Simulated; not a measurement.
# CH₄O₃Si: single points with varied inputs, part 2 of 2

Gaussian basis; the settings change from run to run. Earlier steps stand in the parts before.

**7. MP2/cc-pVTZ-DK**

Options: coordinates scaled by 1.12.

The input, in.yaml:

```yaml
crystal:
  periodic: [false, false, false]
  atoms:
    - {symbol: O, position_ang: [1.285325, -1.759956, 0.994390]}
    - {symbol: Si, position_ang: [-0.148872, -0.950560, 0.235126]}
    - {symbol: O, position_ang: [-0.662276, 0.713605, 0.899457]}
    - {symbol: C, position_ang: [-0.400176, 1.315447, -0.558513]}
    - {symbol: O, position_ang: [0.127532, 0.019549, -1.332309]}
    - {symbol: H, position_ang: [2.185170, -1.189749, 1.135505]}
    - {symbol: H, position_ang: [-1.302512, -2.124349, 0.191898]}
    - {symbol: H, position_ang: [0.454959, 2.193374, -0.528912]}
    - {symbol: H, position_ang: [-1.440144, 1.730671, -1.055682]}
basis:
  gaussian: {orbitals: cc-pVTZ-DK}
hamiltonian: {xc: {name: HF}}
correlation: {method: mp2}
```

Command:

```
> dft run in.yaml --threads 2 --pin off --events-out ev --progress --plain --max-ram 4352MiB
```

Standard output:

```text
Functional definition: HF
  name "HF"
  cite "Fock, Z. Phys. 61, 126 (1930) doi:10.1007/BF01340294"
  parent pbe
  exchange = exact_x
  correlation = 0
1247 factors; integrals over basis functions are off by at most 1.2e-3 eV
mean field evaluation 1: about -15084.2716 eV, gradient 5.4e1 eV
mean field evaluation 2: about -15084.5270 eV, gradient 5.5e1 eV
mean field evaluation 4: about -15090.4633 eV, gradient 3.6e0 eV
mean field evaluation 8: about -15090.5462 eV, gradient 3.9e-1 eV
mean field -15090.54686523 eV, -554.5673685572 hartree, gradient 7.0e-6 eV, S^2 0.000000; 0 other end points of the search recorded, 0 dependent functions left out
9 core orbitals not correlated: weight in the atoms' cores, before any rotation towards them, 1.000 or more for the frozen orbitals, at most 0.000 for the correlated occupied ones
reference -15090.54686523 eV, -554.5673685572 hartree; 15, 15 occupied and 186, 186 virtual orbitals, 1247 factors
second order -28.09156579 eV of doubles, -0.00000000 eV of singles
Total energy: -15118.63843103 eV, -555.5997145590 hartree
Relativity: scalar
```

Wall time 7.5 s (2 threads of Intel Xeon Platinum 8259CL at 2.50GHz, shared host); peak memory 0.43 GiB.

**8. wPBEh/cc-pVTZ**

Set apart from the defaults: a grid of angular degree 11, the search for lower states set to off.

The input, in.yaml:

```yaml
crystal:
  periodic: [false, false, false]
  atoms:
    - {symbol: O, position_ang: [1.147612, -1.571389, 0.887848]}
    - {symbol: Si, position_ang: [-0.132921, -0.848714, 0.209934]}
    - {symbol: O, position_ang: [-0.591318, 0.637147, 0.803086]}
    - {symbol: C, position_ang: [-0.357300, 1.174506, -0.498672]}
    - {symbol: O, position_ang: [0.113868, 0.017455, -1.189562]}
    - {symbol: H, position_ang: [1.951045, -1.062276, 1.013844]}
    - {symbol: H, position_ang: [-1.162957, -1.896740, 0.171337]}
    - {symbol: H, position_ang: [0.406213, 1.958369, -0.472243]}
    - {symbol: H, position_ang: [-1.285842, 1.545242, -0.942573]}
basis:
  gaussian: {orbitals: cc-pVTZ, final_grid: {core_spheres: 5, valence_spheres: 4, degree: 11}}
hamiltonian: {xc: {name: wPBEh}}
scf: {lower_state_search: off}
output: {forces: true}
```

The command is unchanged.

Standard output (excerpt; [...] marks lines left out):

```text
Functional definition: wPBEh
  name "wPBEh"
  cite "Heyd, Scuseria & Ernzerhof, J. Chem. Phys. 118, 8207 (2003) doi:10.1063/1.1564060"
  cite "Krukau, Vydrov, Izmaylov & Scuseria, J. Chem. Phys. 125, 224106 (2006) doi:10.1063/1.2404663"
  cite "Heyd & Scuseria, J. Chem. Phys. 120, 7274 (2004) doi:10.1063/1.1668634"
  cite "Ernzerhof & Perdew, J. Chem. Phys. 109, 3313 (1998) doi:10.1063/1.476928"
  cite "Perdew, Burke & Ernzerhof, Phys. Rev. Lett. 77, 3865 (1996) doi:10.1103/PhysRevLett.77.3865"
  parent pbe
[...]
1198 factors; their error is unknown
99 factors; integrals over basis functions are off by at most 4.1e-7 eV
[...]
mean field -15116.59670343 eV, -555.5246824539 hartree, gradient 5.0e-6 eV, S^2 0.000000; 0 other end points of the search recorded, 0 dependent functions left out
[...]
Atom 0 at     1.147612    -1.571389     0.887848 Å, force     0.178506    -0.004700     0.064637 eV/Å
Atom 1 at    -0.132921    -0.848714     0.209934 Å, force    -0.154523    -0.425467     0.077610 eV/Å
Atom 2 at    -0.591318     0.637147     0.803086 Å, force    -0.177424     0.292590     0.092953 eV/Å
Atom 3 at    -0.357300     1.174506    -0.498672 Å, force     0.148816    -0.086721     0.079610 eV/Å
Atom 4 at     0.113868     0.017455    -1.189562 Å, force    -0.034524     0.167000    -0.310854 eV/Å
Atom 5 at     1.951045    -1.062276     1.013844 Å, force     0.089358    -0.040618     0.044255 eV/Å
Atom 6 at    -1.162957    -1.896740     0.171337 Å, force    -0.005914    -0.036950     0.009397 eV/Å
Atom 7 at     0.406213     1.958369    -0.472243 Å, force    -0.038525     0.014925    -0.018271 eV/Å
Atom 8 at    -1.285842     1.545242    -0.942573 Å, force    -0.005771     0.119940    -0.039338 eV/Å
Dipole moment:     0.176380     0.152809     0.014898 e Å
Checks for a lower state left out: stability, starts, cluster_reference, orbital_swaps, neighbouring_geometries, increment
```

It took 7.5 s on 2 threads of Intel Xeon Platinum 8259CL at 2.50GHz, shared host; peak memory 0.51 GiB.

Largest force 0.459 eV/Å, dipole 1.12 D.

**9. SVWN5/STO-3G**

Set apart from the defaults: unrestricted orbitals, density fitting with def2-universal-jkfit.

Changes to in.yaml since step 8:

```diff
@@ -13,5 +13,5 @@
 basis:
-  gaussian: {orbitals: cc-pVTZ, final_grid: {core_spheres: 5, valence_spheres: 4, degree: 11}}
-hamiltonian: {xc: {name: wPBEh}}
-scf: {lower_state_search: off}
+  gaussian: {orbitals: STO-3G, fitting: {mean_field: def2-universal-jkfit}}
+magnetization: {spin_polarized: true, initial_magnetization: 0}
+hamiltonian: {xc: {name: SVWN5}}
 output: {forces: true}
```

The command is unchanged.

Standard output (excerpt; [...] marks lines left out):

```text
Functional definition: SVWN5
  name "SVWN5"
  cite "Dirac, Proc. Camb. Phil. Soc. 26, 376 (1930) doi:10.1017/S0305004100016108"
  cite "Slater, Phys. Rev. 81, 385 (1951) doi:10.1103/PhysRev.81.385"
  cite "Vosko, Wilk & Nusair, Can. J. Phys. 58, 1200 (1980) doi:10.1139/p80-159"
[...]
506 factors; integrals over basis functions are off by at most 7.5e-3 eV
[...]
mean field -14844.67125219 eV, -545.5316064385 hartree, gradient 5.0e-5 eV, S^2 0.000000; 0 other end points of the search recorded, 0 dependent functions left out
[...]
reference -14844.67127155 eV, -545.5316071500 hartree; 24, 24 occupied and 9, 9 virtual orbitals, 506 factors
Total energy: -14844.67127155 eV, -545.5316071500 hartree
Atom 0 at     1.147612    -1.571389     0.887848 Å, force    -1.807498    -3.182455     0.350065 eV/Å
Atom 1 at    -0.132921    -0.848714     0.209934 Å, force    -0.726303    -2.563147     0.540045 eV/Å
Atom 2 at    -0.591318     0.637147     0.803086 Å, force    -1.049982     1.494557     2.783391 eV/Å
Atom 3 at    -0.357300     1.174506    -0.498672 Å, force     0.049244     0.384889    -0.102296 eV/Å
Atom 4 at     0.113868     0.017455    -1.189562 Å, force     1.046665    -0.347913    -3.141113 eV/Å
Atom 5 at     1.951045    -1.062276     1.013844 Å, force     2.402387     2.183368     0.171171 eV/Å
Atom 6 at    -1.162957    -1.896740     0.171337 Å, force     0.394267    -0.009512     0.142490 eV/Å
Atom 7 at     0.406213     1.958369    -0.472243 Å, force     0.622267     1.222677    -0.160020 eV/Å
Atom 8 at    -1.285842     1.545242    -0.942573 Å, force    -0.931047     0.817536    -0.583733 eV/Å
Dipole moment:     0.186223     0.012098     0.062141 e Å
```

Run time: 1.1 s. Hardware: 2 threads of Intel Xeon Platinum 8259CL at 2.50GHz, shared host.

Largest force 3.677 eV/Å, dipole 0.94 D, ⟨S²⟩ 0.000.

**10. r2SCAN0/aug-cc-pVDZ**

Options: D4 dispersion, the search for lower states set to off.

Changes to in.yaml since step 9:

```diff
@@ -13,5 +13,5 @@
 basis:
-  gaussian: {orbitals: STO-3G, fitting: {mean_field: def2-universal-jkfit}}
-magnetization: {spin_polarized: true, initial_magnetization: 0}
-hamiltonian: {xc: {name: SVWN5}}
+  gaussian: {orbitals: aug-cc-pVDZ}
+hamiltonian: {xc: {name: r2SCAN0}, dispersion: d4}
+scf: {lower_state_search: off}
 output: {forces: true}
```

Launched as before.

Standard output (excerpt; [...] marks lines left out):

```text
Functional definition: r2SCAN0
  name "r2SCAN0"
  cite "Bursch, Neugebauer, Ehlert & Grimme, J. Chem. Phys. 156, 134105 (2022) doi:10.1063/5.0086040"
  cite "Furness, Kaplan, Ning, Perdew & Sun, J. Phys. Chem. Lett. 11, 8208 (2020) doi:10.1021/acs.jpclett.0c02405"
  cite "Furness, Kaplan, Ning, Perdew & Sun, J. Phys. Chem. Lett. 11, 9248 (2020) doi:10.1021/acs.jpclett.0c03077"
  parent r2scan
[...]
1370 factors; their error is unknown
[...]
mean field -15118.66049672 eV, -555.6005254583 hartree, gradient 1.5e-6 eV, S^2 0.000000; 0 other end points of the search recorded, 0 dependent functions left out
[...]
reference -15118.66051427 eV, -555.6005261034 hartree; 24, 24 occupied and 131, 131 virtual orbitals, 1370 factors
Total energy: -15118.70843189 eV, -555.6022870435 hartree
Atom 0 at     1.147612    -1.571389     0.887848 Å, force     0.999654    -0.417058     0.483472 eV/Å
Atom 1 at    -0.132921    -0.848714     0.209934 Å, force    -0.676317    -0.982201     0.066087 eV/Å
Atom 2 at    -0.591318     0.637147     0.803086 Å, force    -0.206733     0.746170     0.258236 eV/Å
Atom 3 at    -0.357300     1.174506    -0.498672 Å, force    -0.032477     0.296852    -0.103834 eV/Å
Atom 4 at     0.113868     0.017455    -1.189562 Å, force     0.119619     0.459372    -0.663942 eV/Å
Atom 5 at     1.951045    -1.062276     1.013844 Å, force    -0.138331    -0.060153    -0.030246 eV/Å
Atom 6 at    -1.162957    -1.896740     0.171337 Å, force    -0.060987    -0.045730    -0.007361 eV/Å
Atom 7 at     0.406213     1.958369    -0.472243 Å, force     0.053751     0.014256     0.014592 eV/Å
Atom 8 at    -1.285842     1.545242    -0.942573 Å, force    -0.058178    -0.011510    -0.017005 eV/Å
Dipole moment:     0.160082     0.151100     0.009662 e Å
Checks for a lower state left out: stability, starts, cluster_reference, orbital_swaps, neighbouring_geometries, increment
```

Run time: 8 s. Hardware: 2 threads of Intel Xeon Platinum 8259CL at 2.50GHz, shared host; peak memory 0.39 GiB.

Largest force 1.194 eV/Å, dipole 1.06 D.

**11. The runs in one table**

```csv
level,charge,multiplicity,geometry,functions,energy (eV),time
LC-wPBE/pcseg-2,1,2,relaxed,210,-15109.512,39 s
SPW92/pcseg-2,0,1,relaxed,210,-15042.211,3.9 s
PBE0-DH/def2-TZVP,0,1,"relaxed, point charge",185,-15115.118,22 s
r2SCAN0/aug-pcseg-2,0,1,relaxed,326,-15121.775,28 s
wPBEh/STO-3G,0,1,relaxed,33,-14922.428,2.2 s
MP2/cc-pVTZ-DK,0,1,scaled,210,-15118.638,7.5 s
wPBEh/cc-pVTZ,0,1,relaxed,210,-15116.597,7.5 s
SVWN5/STO-3G,0,1,relaxed,33,-14844.671,1.1 s
r2SCAN0/aug-cc-pVDZ,0,1,relaxed,155,-15118.708,8 s
```

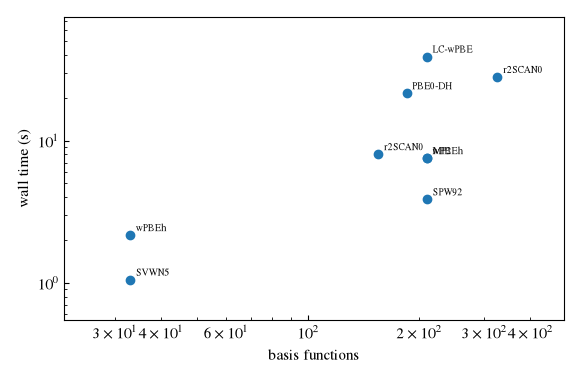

Wall time against the number of basis functions (shared host).

**12. Outcome**

What follows sums up all 2 parts.

```
                                         quantity                  value
                                             runs                      9
                                         quickest    SVWN5/STO-3G, 1.1 s
                                          slowest  LC-wPBE/pcseg-2, 39 s
spread of total energies, same state and geometry               277.1 eV
                  dipole, same state and geometry         0.94 to 1.14 D
```

LC-wPBE/pcseg-2 took 37 times as long as SVWN5/STO-3G. The jobs differ in tasks and options as well as level. The totals spread over 277 eV; they can't be compared across methods or bases. At the PBE0-D4/def2-TZVP geometry and in the same state, runs without warnings or point charges leave forces up to 3.68 eV/Å (SVWN5/STO-3G). At that geometry and state the dipole changes by 21 % between the lowest and highest value.
